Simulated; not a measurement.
**Geometry relaxation, with input and output: Ta$_{8}$C (part 1 of 3)**

The run: geometry relaxation of Ta$_{8}$C (slab, 9 atoms in the cell). Method and program: DFT, PBEsol, plane waves, PAW, spin-polarised.

The structure derives from an entry of the Crystallography Open Database. Some settings of this run were made unusual or wrong on purpose. The input holds or restrains some coordinates. Forces given for the steps count only the free coordinates. Figures and captions count atoms from 1; the log counts them from 0 in places.

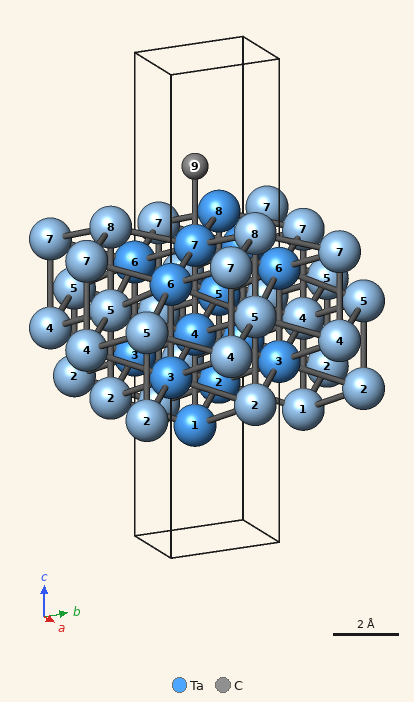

**Figure 1.** The input geometry (ball-and-stick view of the cell of the calculation, with the vacuum cut short, seen slightly off an axis; neighbours outside the cell are drawn fainter; atoms are numbered from 1 in the order of the input). An atom can appear more than once, as a periodic image.

Input file
```yaml
crystal:
  lattice:
    - [4.6393552032, 0.0, 0.0]
    - [-2.3196776016, 4.0177994632, 0.0]
    - [0.0, 0.0, 25.629030907]
  atoms:
    - { symbol: Ta, position: [0.6666666667, 0.3333333333, 0.3316551465] }
    - { symbol: Ta, position: [0.3333333333, 0.6666666667, 0.3686056039] }
    - { symbol: Ta, position: [0.0, 0.0, 0.4055560613] }
    - { symbol: Ta, position: [0.6666666667, 0.3333333333, 0.4425065188] }
    - { symbol: Ta, position: [0.3333333333, 0.6666666667, 0.475443496] }
    - { symbol: Ta, position: [0.0, 0.0, 0.5189106313] }
    - { symbol: Ta, position: [0.6666666667, 0.3333333333, 0.5509034392] }
    - { symbol: Ta, position: [0.3333333333, 0.6666666667, 0.5769220591] }
    - { symbol: C, position: [0.6666666667, 0.3333333333, 0.6471549136] }
basis:
  ecutwfc: 420
kpoints:
  mp_grid: { grid: [6, 6, 1] }
hamiltonian:
  xc: pbesol
scf:
  occupations: { method: gaussian, width: 0.1 }
  max_iter: 60
output:
  forces: true
  eigenvalues: true
relax:
  adjacent_minimum: "off"
  f_tol: 0.03
  max_steps: 70
  constraints: [{ sites: [0, 1, 2, 3] }]
efield:
  axis: 3
  dipole_correction: true
  ramp_width: 0.04
magnetization:
  spin_polarized: true
  initial_magnetization: 7
```

Hardware: 2 threads of Intel Xeon (Granite Rapids), 32 GiB of memory available, shared host.

Launched with:
```bash
dft run input.yaml --threads 2 --pin off --max-ram 5120MiB --backend cpu --events-out ev --progress --plain --runs-dir out
```

What the program printed
```
The last accepted step is kept in [file] (removed where the run ends without a failure and the disk answers)
Engine: dft, x86_64-unknown-linux-gnu
Pseudopotentials: kind: paw
Pseudopotential: Ta, paw, valence charge 13, recommended cutoff 420 eV (normal), Ta.paw
Pseudopotential: C, paw, valence charge 4, recommended cutoff 420 eV (normal), C.paw
Functional definition: PBEsol
  exchange = pbesol_x
  correlation = pbesol_c
Crystal: 9 atoms, lattice volume = 477.725 Å³
Basis set: ecut = 420 eV, 9403 PW (Γ), exchange–correlation on 64×64×360 points (8 copies of the dense FFT grid, shifted against one another)
Bands: 69, of which v1, the nominal top of the filled ones, is band 54 counted from 1 (53 counted from 0)
Symmetry: 6 space group operations
k-points: 7 of 36 (time reversal used)
Non-local potential: Ta, projectors of the file, l = 0: 3, l = 1: 2, l = 2: 2, l = 3: 1
Non-local potential: C, projectors of the file, l = 0: 2, l = 1: 2, l = 2: 1
PAW form: soft (Blöchl's): semilocal exchange-correlation on the pseudo side does not see the compensation charge
PAW frozen core: Ta, regenerated for the run's functional, and the local potential with it (the file was generated under x = pbe(κ = 0.804, μ = 0.2195149727645171), c = pbe(β = 0.06672455060314922))
PAW frozen core: C, regenerated for the run's functional, and the local potential with it (the file was generated under x = pbe(κ = 0.804, μ = 0.2195149727645171), c = pbe(β = 0.06672455060314922))
PAW one-centre angular grid: Ta, 590 points (default); XC on 64 Gauss nodes
PAW one-centre angular grid: C, 110 points (default); XC on 64 Gauss nodes
Initial density: superposition of atomic densities (neutral atoms: chi_scale 0, normalization atom)
Starting moments: Σ|m| = 7 μB on 9 of 9 sites
Initial wavefunctions: pseudopotential atomic-orbital guess
Functional: x = pbesol(κ = 0.804, μ = 0.12345679012345678), c = pbesol(β = 0.046)
SCF iter   1: F=—  HF=-78688.797820 eV  |F-HF|=—  |Δ(HF+E_count)|=         —  Δρ=1.88e-2 (↑1.86e-2 ↓1.88e-2)  dr2=5.02e1  dr2_m=3.09e-1  M=7.000 μB ∫|m|=7.000 μB  β_m=1.00  ethr=3.10e-3  p=0.000 e·Å  D=4.49e-7 V/Å  ΔV_dip=-0.00 eV  dr2_dipole=1.30e0  V_vac-E_F(+/−)=6.71/6.71 eV  ⟨swp⟩=10.3  Hψ=4985  notcnv=0
Mixer restart at iter 1: flushing history
efield: sawtooth ramp at fractional position 0.9694 (placed from the atoms, in the widest stretch of the axis that holds none; the zero of the levels goes with the place), width 0.0400; the density the first Hamiltonian is built on has a dipole p = 0.000 e·Å; the dipole correction subtracts the counter field D = 4.49e-7 V/Å, which shifts the + side's vacuum level by -0.00 eV against the − side's; the planar-averaged density in the ramp window peaks in size at 3.2e-6 e/Å³
preconditioner: auto → LDOS  [metal: Δε(μ)=0.019 eV  Ē_g=4.900 eV  σ=0.100 eV  W_gap=0.10  n_scr=82 (ndim 8)  ℏωp=11.3 eV  f_vac=0.577  D(μ)=9.92/eV (n_scr^D=68)]
spin=Collinear: LDOS preconditioning applied to the charge; magnetization (m = ρ↑ − ρ↓) channel mixes plain (no charge-response kernel on spin).
SCF iter   2: F=—  HF=-78686.921394 eV  |F-HF|=—  |Δ(HF+E_count)|=         —  Δρ=1.31e-2 (↑1.30e-2 ↓1.31e-2)  dr2=2.15e1  dr2_m=1.41e-1  M=4.407 μB ∫|m|=4.414 μB  β_m=0.30  ethr=3.10e-3  p=-0.178 e·Å  D=-6.74e-2 V/Å  ΔV_dip=1.73 eV  dr2_dipole=1.44e-3  V_vac-E_F(+/−)=7.05/5.32 eV  ⟨swp⟩=3.7  Hψ=1635  notcnv=0  defer=89
Mixer restart at iter 2: flushing history
density mixer auto → msr1: a metal under ldos (density of states about μ 1.82 of a free-electron gas's, 82 screened modes)
SCF iter   3: F=—  HF=-78686.275331 eV  |F-HF|=—  |Δ(HF+E_count)|=   6.46e-1  Δρ=9.18e-3 (↑9.18e-3 ↓8.95e-3)  dr2=7.13e0  dr2_m=8.74e-2  M=4.187 μB ∫|m|=4.195 μB  β_m=0.52  ethr=3.10e-3  p=-0.250 e·Å  D=-9.46e-2 V/Å  ΔV_dip=2.43 eV  dr2_dipole=9.09e-2  V_vac-E_F(+/−)=6.68/4.25 eV  ⟨swp⟩=3.7  Hψ=1400  notcnv=0  defer=93
SCF iter   4: F=—  HF=-78686.410444 eV  |F-HF|=—  |Δ(HF+E_count)|=   1.35e-1  Δρ=3.75e-3 (↑3.75e-3 ↓3.50e-3)  dr2=6.18e-1  dr2_m=3.14e-2  M=3.417 μB ∫|m|=3.444 μB  β_m=0.73  ethr=3.10e-3  p=-0.311 e·Å  D=-1.18e-1 V/Å  ΔV_dip=3.02 eV  dr2_dipole=2.80e-1  V_vac-E_F(+/−)=6.05/3.04 eV  ⟨swp⟩=4.3  Hψ=1592  notcnv=0  defer=88
SCF iter   5: F=—  HF=-78686.555761 eV  |F-HF|=—  |Δ(HF+E_count)|=   1.45e-1  Δρ=2.15e-3 (↑2.09e-3 ↓2.15e-3)  dr2=2.00e-1  dr2_m=1.31e-2  M=2.661 μB ∫|m|=2.771 μB  β_m=0.75  ethr=5.72e-4  p=-0.239 e·Å  D=-9.06e-2 V/Å  ΔV_dip=2.32 eV  dr2_dipole=4.80e-2  V_vac-E_F(+/−)=6.01/3.69 eV  ⟨swp⟩=3.9  Hψ=1452  notcnv=0  defer=91
SCF iter   6: F=—  HF=-78686.613968 eV  |F-HF|=—  |Δ(HF+E_count)|=         —  Δρ=2.17e-3 (↑2.10e-3 ↓2.17e-3)  dr2=8.38e-2  dr2_m=1.80e-2  M=1.959 μB ∫|m|=2.303 μB  β_m=0.75  ethr=1.85e-4  p=-0.241 e·Å  D=-9.11e-2 V/Å  ΔV_dip=2.34 eV  dr2_dipole=3.33e-2  V_vac-E_F(+/−)=5.98/3.65 eV  ⟨swp⟩=1.0  Hψ=999  notcnv=0  defer=91
SCF iter   7: F=—  HF=-78686.620729 eV  |F-HF|=—  |Δ(HF+E_count)|=   6.76e-3  Δρ=1.28e-3 (↑1.25e-3 ↓1.28e-3)  dr2=2.53e-2  dr2_m=6.49e-3  M=1.693 μB ∫|m|=2.110 μB  β_m=0.87  ethr=7.76e-5  p=-0.248 e·Å  D=-9.39e-2 V/Å  ΔV_dip=2.41 eV  dr2_dipole=1.34e-2  V_vac-E_F(+/−)=5.99/3.59 eV  ⟨swp⟩=1.4  Hψ=978  notcnv=0  defer=91
SCF iter   8: F=—  HF=-78686.628224 eV  |F-HF|=—  |Δ(HF+E_count)|=   7.49e-3  Δρ=5.95e-4 (↑5.83e-4 ↓5.95e-4)  dr2=1.19e-3  dr2_m=1.47e-3  M=1.350 μB ∫|m|=1.806 μB  β_m=0.94  ethr=2.35e-5  p=-0.263 e·Å  D=-9.98e-2 V/Å  ΔV_dip=2.56 eV  dr2_dipole=6.65e-4  V_vac-E_F(+/−)=6.05/3.50 eV  ⟨swp⟩=2.1  Hψ=1294  notcnv=0  defer=91
SCF iter   9: F=—  HF=-78686.631500 eV  |F-HF|=—  |Δ(HF+E_count)|=   3.28e-3  Δρ=3.00e-4 (↑3.00e-4 ↓2.85e-4)  dr2=7.74e-4  dr2_m=3.30e-4  M=1.090 μB ∫|m|=1.559 μB  β_m=0.97  ethr=1.10e-6  p=-0.273 e·Å  D=-1.03e-1 V/Å  ΔV_dip=2.65 eV  dr2_dipole=1.32e-5  V_vac-E_F(+/−)=6.12/3.47 eV  ⟨swp⟩=3.4  Hψ=2078  notcnv=0  defer=93
SCF iter  10: F=—  HF=-78686.631969 eV  |F-HF|=—  |Δ(HF+E_count)|=   4.69e-4  Δρ=1.65e-4 (↑1.56e-4 ↓1.65e-4)  dr2=1.58e-4  dr2_m=9.98e-5  M=1.017 μB ∫|m|=1.503 μB  β_m=0.98  ethr=7.17e-7  p=-0.275 e·Å  D=-1.04e-1 V/Å  ΔV_dip=2.67 eV  dr2_dipole=5.26e-5  V_vac-E_F(+/−)=6.12/3.45 eV  ⟨swp⟩=2.5  Hψ=1779  notcnv=0  defer=93
SCF iter  11: F=—  HF=-78686.632154 eV  |F-HF|=—  |Δ(HF+E_count)|=   1.85e-4  Δρ=8.95e-5 (↑6.24e-5 ↓8.95e-5)  dr2=8.76e-5  dr2_m=1.77e-5  M=0.971 μB ∫|m|=1.504 μB  β_m=0.94  ethr=1.46e-7  p=-0.274 e·Å  D=-1.04e-1 V/Å  ΔV_dip=2.66 eV  dr2_dipole=2.18e-5  V_vac-E_F(+/−)=6.12/3.45 eV  ⟨swp⟩=3.0  Hψ=2038  notcnv=0  defer=93
SCF iter  12: F=—  HF=-78686.632170 eV  |F-HF|=—  |Δ(HF+E_count)|=   1.61e-5  Δρ=4.45e-5 (↑4.45e-5 ↓3.48e-5)  dr2=1.16e-5  dr2_m=6.19e-6  M=0.962 μB ∫|m|=1.515 μB  β_m=0.97  ethr=8.11e-8  p=-0.274 e·Å  D=-1.04e-1 V/Å  ΔV_dip=2.66 eV  dr2_dipole=3.67e-6  V_vac-E_F(+/−)=6.11/3.46 eV  ⟨swp⟩=2.1  Hψ=1578  notcnv=0  defer=93
SCF iter  13: F=—  HF=-78686.632179 eV  |F-HF|=—  |Δ(HF+E_count)|=   9.18e-6  Δρ=1.89e-5 (↑1.59e-5 ↓1.89e-5)  dr2=1.94e-6  dr2_m=1.16e-6  M=0.952 μB ∫|m|=1.525 μB  β_m=0.98  ethr=1.07e-8  p=-0.273 e·Å  D=-1.03e-1 V/Å  ΔV_dip=2.65 eV  dr2_dipole=2.09e-7  V_vac-E_F(+/−)=6.11/3.46 eV  ⟨swp⟩=3.0  Hψ=1972  notcnv=0  defer=93
SCF iter  14: F=-78686.632181 eV  HF=-78686.632182 eV  |F-HF|=7.05e-7  |Δ(HF+E_count)|=   2.81e-6  Δρ=7.74e-6 (↑7.74e-6 ↓7.09e-6)  dr2=1.14e-6  dr2_m=1.32e-7  M=0.948 μB ∫|m|=1.532 μB  ethr=1.79e-9  p=-0.273 e·Å  D=-1.03e-1 V/Å  ΔV_dip=2.65 eV  dr2_dipole=1.40e-8  V_vac-E_F(+/−)=6.11/3.46 eV  ⟨swp⟩=20.5  Hψ=5920  notcnv=0
SCF 1 converged in 14 iterations: F = -78686.632181 eV  dr2 = 1.14e-6
  greatest PAW one-centre occupation: 1.000 electrons in one spin orbital (limit 2), on the Ta atom at site 6 (counted from 0), in its partial waves of l = 0
relax step   1: F+E_penalty+E_count = -78686.63218128 eV  Δ(F+E_penalty+E_count) = +0.000e0 eV  max|allowed force component| = 3.905e0 eV/Å  Δτ_max = 0.0000 Å  (14 SCF iters, dr2 threshold 2.25e-5 eV, accepted)
Initial density: handed on by an earlier stage of this run
Starting moments: Σ|m| = 7 μB on 9 of 9 sites; this step starts from the density that it was given
Initial wavefunctions: those handed on with the density
iter 1 solved again at ethr=1.05e-3 eV; its pass at ethr=3.10e-3 eV (dr2=1.14e0 eV) is discarded
```

Time and hardware: the run behind this (9 atoms in its input) took 2.1 min of wall time on 2 threads of Intel Xeon 6975P-C (Granite Rapids). The machine was shared, so the time is rough. The program was a development build.
